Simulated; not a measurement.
**KI: a changed input and its effect**

System: KI (Immm, 2 atoms in the cell).
Method of run A: DFT r2SCAN, scalar-relativistic, plane waves, PAW, no spin polarisation.

The structure derives from an entry of the Crystallography Open Database. Text and figures count atoms from 1; the logs count them from 0 in places.

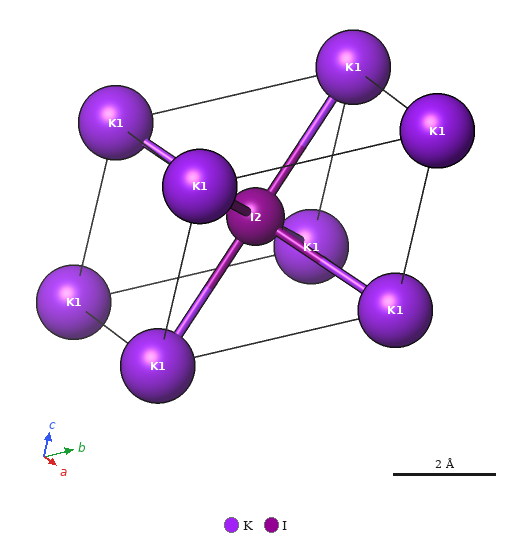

Fig. 1: The structure as given in the input (ball-and-stick view of the reduced cell, seen slightly off an axis; atoms are numbered from 1 in the order of the input). An atom can appear more than once, as a periodic image. Near neighbours in the periodic cell (some may lie outside the picture): K has 6 I at 3.52 Å; I has 6 K at 3.52 Å.

Input file, run A:
```yaml
crystal:
  lattice:
    - [-0.0352455, 3.52455, 3.52455]
    - [3.4893045, 0.0, 3.4893045]
    - [3.52455, 3.52455, -0.0352455]
  atoms:
    - { symbol: K, position: [0.0, 0.0, 0.0] }
    - { symbol: I, position: [0.5, 0.5, 0.5] }
basis:
  ecutwfc: 500
kpoints:
  mp_grid: { grid: [6, 6, 6] }
hamiltonian:
  xc: r2scan
scf:
  occupations: { method: gaussian, width: 0.05 }
output:
  forces: true
  stress: true
  eigenvalues: true
```

Launched with:
```bash
dft run input.yaml --threads 1 --pin off --max-ram 2560MiB --backend cpu --events-out ev --progress --plain --runs-dir out
```

Hardware: 1 thread of Arm Neoverse V2, 24 GiB of memory available, shared host.

Output, shortened to warnings, some set-up lines, iterations and results (run A):
```
Basis set: ecut = 500 eV, 2209 PW (Γ), exchange–correlation on 160×144×160 points (64 copies of the dense FFT grid, shifted against one another)
Symmetry: 8 space group operations
k-points: 46 of 216
Initial density: superposition of atomic densities (neutral atoms: chi_scale 0, normalization atom), corrected by the library's trained network
[...]
SCF iter   1: F=—  HF=-9073.910615 eV  |F-HF|=—  |Δ(HF+E_count)|=         —  Δρ=2.52e-3  dr2=3.51e-3  dr2_τ=6.62e-4  ethr=1.77e-3  ⟨swp⟩=6.6  Hψ=4678  notcnv=0
SCF iter   2: F=—  HF=-9073.919637 eV  |F-HF|=—  |Δ(HF+E_count)|=   9.02e-3  Δρ=9.81e-4  dr2=3.78e-4  dr2_τ=4.16e-5  ethr=1.35e-5  ⟨swp⟩=3.0  Hψ=1945  notcnv=0
SCF iter   3: F=—  HF=-9073.919797 eV  |F-HF|=—  |Δ(HF+E_count)|=   1.60e-4  Δρ=2.38e-4  dr2=2.00e-5  dr2_τ=3.92e-6  ethr=1.45e-6  ⟨swp⟩=2.0  Hψ=1357  notcnv=0
SCF iter   4: F=—  HF=-9073.919822 eV  |F-HF|=—  |Δ(HF+E_count)|=   2.50e-5  Δρ=7.49e-5  dr2=8.35e-6  dr2_τ=4.08e-7  ethr=7.68e-8  ⟨swp⟩=2.2  Hψ=1387  notcnv=0
SCF iter   5: F=—  HF=-9073.919819 eV  |F-HF|=—  |Δ(HF+E_count)|=   3.44e-6  Δρ=1.01e-5  dr2=1.11e-7  dr2_τ=7.94e-9  ethr=3.21e-8  ⟨swp⟩=2.0  Hψ=1380  notcnv=0
SCF iter   6: F=-9073.919819 eV  HF=-9073.919819 eV  |F-HF|=4.94e-9  |Δ(HF+E_count)|=   5.14e-8  Δρ=2.58e-6  dr2=6.54e-9  dr2_τ=3.55e-10  ethr=3.85e-10  ⟨swp⟩=7.0  Hψ=3760  …
SCF 1 converged in 6 iterations: F = -9073.919819 eV  dr2 = 6.54e-9
SCF converged after 6 iterations
Free energy (F): -9073.919819 eV
Harris-Foulkes:  -9073.919819 eV  (|F-HF|=4.94e-9)
Internal energy: -9073.919819 eV  (E = F + TS)
E sigma→0 (E₀):  -9073.919819 eV
Fermi energy:    4.309439 eV
--- Per-component energies (eV) ---
  E_band       = -542.212457
  E_kinetic    = 442.817600
  E_local      = -2820.168248  (includes V_loc(G=0)·N_el)
  E_nonlocal   = -77.365036
  E_hartree    = 1336.902895
  E_xc         = -255.101850
  E_vxc        = -326.406422  (∫ρ·V_xc dr)
  E_paw        = -5627.524801  (= ΣΔE_a)
  E_vpaw       = -454.382666  (= ΣTr[D̂ρ^β])
  E_aug_tail   = -0.000033  (compensation charges beyond the density's cutoff)
  E_vtau       = 19.491002  (kinetic-family band-sum trace: ∫τ·v_τ [+ j·A + Jᵃ·Aᵃ] dr)
  E_ewald      = -2073.357213
  E_core_change = -0.123132  (= ΣΔE_core)
  E_smearing   = -0.000000  (= −TS)
  E_closure    = 0.000000  (closes the sum)
  Σ components = -9073.919819   (vs F -9073.919819, Δ=0.00e0)
--- Forces (eV/Å), atoms counted from 1 ---
  atom   1  K      0.00000000     0.00000000     0.00000000
  atom   2  I      0.00000000     0.00000000     0.00000000
  max |Σ_I F_I| component: 6.71e-30 eV/Å
--- Stress (GPa, compression-positive) ---
        0.239139       0.000000       0.077739
        0.000000       0.236824      -0.000000
        0.077739      -0.000000       0.239139
  P = ⅓ Tr σ = 0.2384 GPa (2.384 kbar)
```

The input of run B differs as follows (lines with − go, lines with + come):
```diff
-    - [-0.0352455, 3.52455, 3.52455]
-    - [3.4893045, 0.0, 3.4893045]
-    - [3.52455, 3.52455, -0.0352455]
+    - [-0.01762275, 3.52455, 3.52455]
+    - [3.50692725, 0.0, 3.50692725]
+    - [3.52455, 3.52455, -0.01762275]
```

Predict how the results change.

With the same functional and potentials, run B lies 0.16 meV per atom lower. The number of SCF iterations is the same. The plane waves at Γ go from 2209 to 2221.

Output, shortened to warnings, some set-up lines, iterations and results (run B):
```
Basis set: ecut = 500 eV, 2221 PW (Γ), exchange–correlation on 160×160×160 points (64 copies of the dense FFT grid, shifted against one another)
Symmetry: 8 space group operations
k-points: 46 of 216
Initial density: superposition of atomic densities (neutral atoms: chi_scale 0, normalization atom), corrected by the library's trained network
[...]
SCF iter   1: F=—  HF=-9073.910841 eV  |F-HF|=—  |Δ(HF+E_count)|=         —  Δρ=2.51e-3  dr2=3.49e-3  dr2_τ=6.64e-4  ethr=1.77e-3  ⟨swp⟩=6.8  Hψ=4660  notcnv=0
SCF iter   2: F=—  HF=-9073.919967 eV  |F-HF|=—  |Δ(HF+E_count)|=   9.13e-3  Δρ=9.85e-4  dr2=3.83e-4  dr2_τ=3.91e-5  ethr=1.34e-5  ⟨swp⟩=2.9  Hψ=1942  notcnv=0
SCF iter   3: F=—  HF=-9073.920127 eV  |F-HF|=—  |Δ(HF+E_count)|=   1.60e-4  Δρ=2.35e-4  dr2=1.90e-5  dr2_τ=3.48e-6  ethr=1.47e-6  ⟨swp⟩=2.2  Hψ=1335  notcnv=0
SCF iter   4: F=—  HF=-9073.920152 eV  |F-HF|=—  |Δ(HF+E_count)|=   2.48e-5  Δρ=7.08e-5  dr2=7.35e-6  dr2_τ=3.22e-7  ethr=7.30e-8  ⟨swp⟩=2.0  Hψ=1380  notcnv=0
SCF iter   5: F=-9073.920148 eV  HF=-9073.920148 eV  |F-HF|=2.95e-8  |Δ(HF+E_count)|=   3.09e-6  Δρ=9.04e-6  dr2=7.55e-8  dr2_τ=8.98e-9  ethr=2.83e-8  ⟨swp⟩=2.0  Hψ=1380  …
SCF iter   6: F=-9073.920149 eV  HF=-9073.920149 eV  |F-HF|=3.16e-9  |Δ(HF+E_count)|=   5.91e-8  Δρ=2.42e-6  dr2=4.95e-9  dr2_τ=3.13e-10  ethr=2.90e-10  ⟨swp⟩=4.0  Hψ=4170  …
SCF 1 converged in 6 iterations: F = -9073.920149 eV  dr2 = 4.95e-9
SCF converged after 6 iterations
Free energy (F): -9073.920149 eV
Harris-Foulkes:  -9073.920149 eV  (|F-HF|=3.16e-9)
Internal energy: -9073.920149 eV  (E = F + TS)
E sigma→0 (E₀):  -9073.920149 eV
Fermi energy:    4.301985 eV
--- Per-component energies (eV) ---
  E_band       = -542.232088
  E_kinetic    = 442.817803
  E_local      = -2820.295797  (includes V_loc(G=0)·N_el)
  E_nonlocal   = -77.364938
  E_hartree    = 1336.956554
  E_xc         = -255.101840
  E_vxc        = -326.406471  (∫ρ·V_xc dr)
  E_paw        = -5627.524967  (= ΣΔE_a)
  E_vpaw       = -454.382889  (= ΣTr[D̂ρ^β])
  E_aug_tail   = -0.000035  (compensation charges beyond the density's cutoff)
  E_vtau       = 19.491061  (kinetic-family band-sum trace: ∫τ·v_τ [+ j·A + Jᵃ·Aᵃ] dr)
  E_ewald      = -2073.283796
  E_core_change = -0.123132  (= ΣΔE_core)
  E_smearing   = -0.000000  (= −TS)
  E_closure    = 0.000000  (closes the sum)
  Σ components = -9073.920149   (vs F -9073.920149, Δ=0.00e0)
--- Forces (eV/Å), atoms counted from 1 ---
  atom   1  K      0.00000000     0.00000000    -0.00000000
  atom   2  I      0.00000000     0.00000000    -0.00000000
  max |Σ_I F_I| component: 6.51e-30 eV/Å
--- Stress (GPa, compression-positive) ---
        0.238691      -0.000000       0.038825
       -0.000000       0.238118      -0.000000
        0.038825      -0.000000       0.238691
  P = ⅓ Tr σ = 0.2385 GPa (2.385 kbar)
```

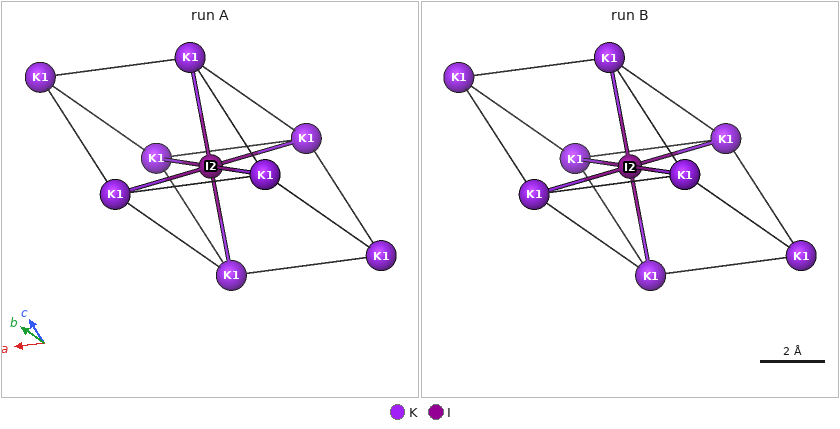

Fig. 2: The two input geometries at one scale (ball-and-stick view of the reduced cell, seen at an oblique angle). The atoms keep their places relative to the cell (all moves are under 0.005 Å). The drawn cell changes at constant volume: a 4.935 → 4.960 Å (+0.5 %), b = c 4.985 → 4.984 Å (0.0 %), α 60.7° → 60.3°, β 60.3° → 60.2°, γ 60.3° → 60.2°.

The two runs side by side:

| quantity | run A | run B |
| --- | --- | --- |
| outcome | converged | converged |
| free energy per atom (eV) | −4536.9599 | −4536.9601 |
| gap on the mesh (eV) | 4.60 | 4.62 |
| pressure (GPa) | 0.24 | 0.24 |
| largest force (eV/Å) | 0.000 | 0.000 |
| SCF iterations | 6 | 6 |
| irreducible k-points | 46 | 46 |
| plane waves at Γ | 2209 | 2221 |
| wall time (shared host) | 9.1 s | 9.2 s |
